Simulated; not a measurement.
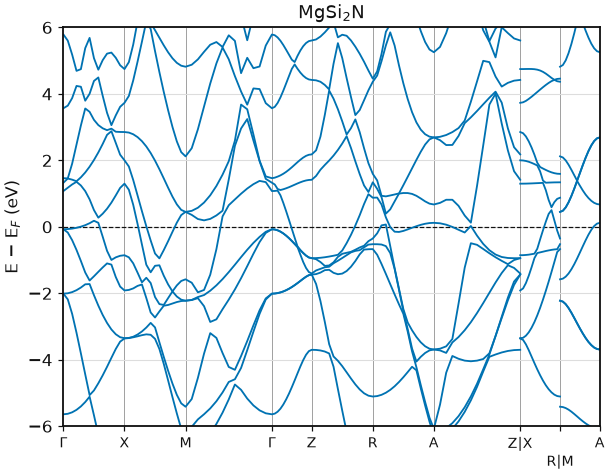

Band structure. Energies are counted from the Fermi level.

Question: What lattice type does the k path imply?

Answer: A primitive tetragonal lattice: the path Γ–X–M–Γ–Z–R–A–Z|X–R|M–A runs through the special points of its Brillouin zone.

System: MgSi2N, space group P4/mmm, 4 atoms in the cell.

```
Mg Si N
1.0
     3.32204    0.00000    0.00000
     0.00000    3.32204    0.00000
     0.00000    0.00000    5.09591
Mg Si N
1 2 1
Direct
  0.50000 0.50000 0.00000
  0.00000 0.50000 0.50000
  0.50000 0.00000 0.50000
  0.00000 0.00000 0.00000
```

DFT PBE, scalar-relativistic, plane waves, PAW, no spin polarisation, 14×14×10 k mesh, Gaussian smearing of 0.1 eV.

Question: Metal, semiconductor or insulator?

Answer: A metal: 3 bands cross the Fermi level along this path.

Question: On which lines of the path do bands cross the Fermi level?

Answer: Bands cross the Fermi level on every line of the path.

Question: Which levels at X lie nearest to the Fermi level?

Answer: At X the nearest levels lie 0.86 eV below and 1.30 eV above the Fermi level.

The structure is an invented one, so it need not be a known or stable phase. The electron count is odd and the run has no spin polarisation, so a magnetic state may lie lower.

Timing: the PBE single point behind this (4 atoms in its input) took 75 s of wall time on one thread of AMD EPYC (Zen 3), with a peak memory of 0.54 GiB. Launch command: `dft run input.yaml --threads 1 --pin off --max-ram 2560MiB --backend cpu --events-out ev --progress --plain --runs-dir out`. The host was shared, and the program was a development build.
